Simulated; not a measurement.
## C$_{2}$H$_{7}$FGe (charge +1): single-point calculation

C$_{2}$H$_{7}$FGe, charge +1, multiplicity 2, computed with UKS PBE0-D4/def2-SVP.

The geometry comes from this level: PBE0-D4/def2-SVP.

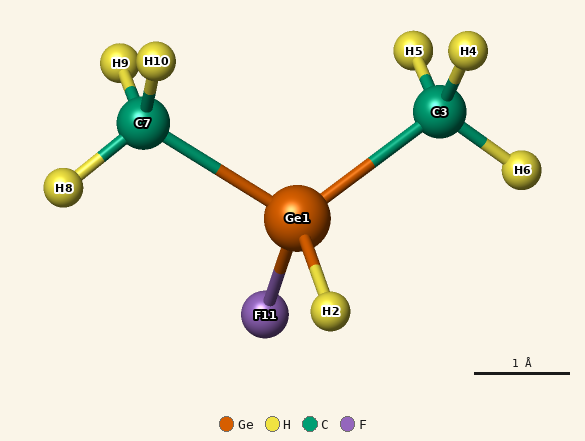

The input geometry (ball-and-stick view, seen at a tilt; atoms are numbered from 1 in the order of the input). Sticks mark near contacts.

The input:
```yaml
crystal:
  periodic: [false, false, false]
  atoms:
    - {symbol: Ge, position_ang: [-0.268459, -0.454563, 0.481090]}
    - {symbol: H, position_ang: [-0.334262, -0.570173, 2.017370]}
    - {symbol: C, position_ang: [1.543988, -0.567726, -0.197514]}
    - {symbol: H, position_ang: [2.146119, 0.274457, 0.175847]}
    - {symbol: H, position_ang: [1.537316, -0.534286, -1.296716]}
    - {symbol: H, position_ang: [2.017833, -1.506303, 0.123234]}
    - {symbol: C, position_ang: [-1.241205, 1.080539, -0.193784]}
    - {symbol: H, position_ang: [-2.286903, 1.054204, 0.144028]}
    - {symbol: H, position_ang: [-1.226289, 1.081014, -1.293433]}
    - {symbol: H, position_ang: [-0.780432, 2.013749, 0.164042]}
    - {symbol: F, position_ang: [-1.107715, -1.870921, -0.124142]}
basis:
  gaussian: {orbitals: def2-SVP}
total_charge: 1
magnetization: {spin_polarized: true, initial_magnetization: 1}
hamiltonian: {xc: pbe0, dispersion: d4}
output: {orbitals: {seedname: orbitals}}
```

Command:
```bash
dft run in.yaml --threads 4 --pin off --events-out ev --progress --plain --max-ram 3916MiB
```

Output:
```
Functional definition: PBE0
  name "PBE0"
  cite "Adamo & Barone, J. Chem. Phys. 110, 6158 (1999) doi:10.1063/1.478522"
  cite "Perdew, Burke & Ernzerhof, Phys. Rev. Lett. 77, 3865 (1996) doi:10.1103/PhysRevLett.77.3865"
  parent pbe
  parameter a = 0.25
  parameter kappa = 0.804
  parameter beta = 0.06672455060314922
  exchange = (1 - a)*pbe_x(kappa = kappa, mu = beta*pi^2/3) + a*exact_x
  correlation = pbe_c(beta = beta)
1098 factors; integrals over basis functions are off by at most 1.3e-3 eV
mean field evaluation 1: about -61374.3684 eV, gradient 6.1e1 eV
mean field evaluation 2: about -61337.2368 eV, gradient 1.1e2 eV
mean field evaluation 4: about -61389.4682 eV, gradient 1.1e1 eV
mean field evaluation 8: about -61390.4691 eV, gradient 1.3e0 eV
mean field evaluation 16: about -61390.4851 eV, gradient 8.9e-2 eV
mean field evaluation 32: about -61390.7489 eV, gradient 2.0e-5 eV
mean field -61390.74894268 eV, -2256.0684114995 hartree, gradient 9.3e-6 eV, S^2 0.758631; 2 other end points of the search recorded, 0 dependent functions left out
reference -61390.74896637 eV, -2256.0684123700 hartree; 30, 29 occupied and 79, 80 virtual orbitals, 1098 factors
Total energy: -61390.87912563 eV, -2256.0731956345 hartree
```

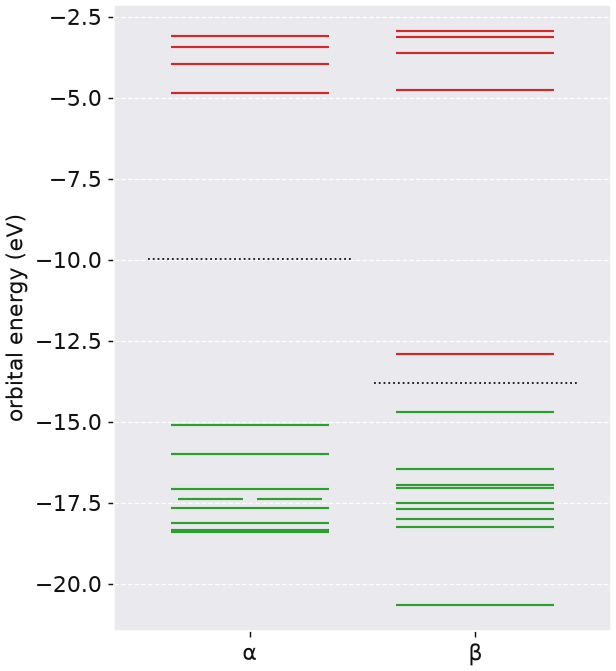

Orbital energies near the frontier for α and β spins; the dotted line parts filled from empty levels, and levels within 0.02 eV of each other stand side by side. α: highest filled −15.11 eV, lowest empty −4.86 eV, 10.25 eV apart; β: highest filled −14.70 eV, lowest empty −12.90 eV, 1.80 eV apart.

Results in brief:

```csv
quantity,value
outcome,converged
total energy,−61390.8791 eV
mean-field energy,−61390.7490 eV
dispersion energy,−0.1302 eV
⟨S²⟩,0.759
SCF solution under orbital rotations,stable
HOMO (either spin),−14.70 eV
LUMO (either spin),−12.90 eV
hardware,"4 threads of Intel Xeon @ 2.50GHz, 15 GiB of memory available, shared host"
wall time,4.9 s (CPU time 18 s)
peak memory,0.36 GiB
```
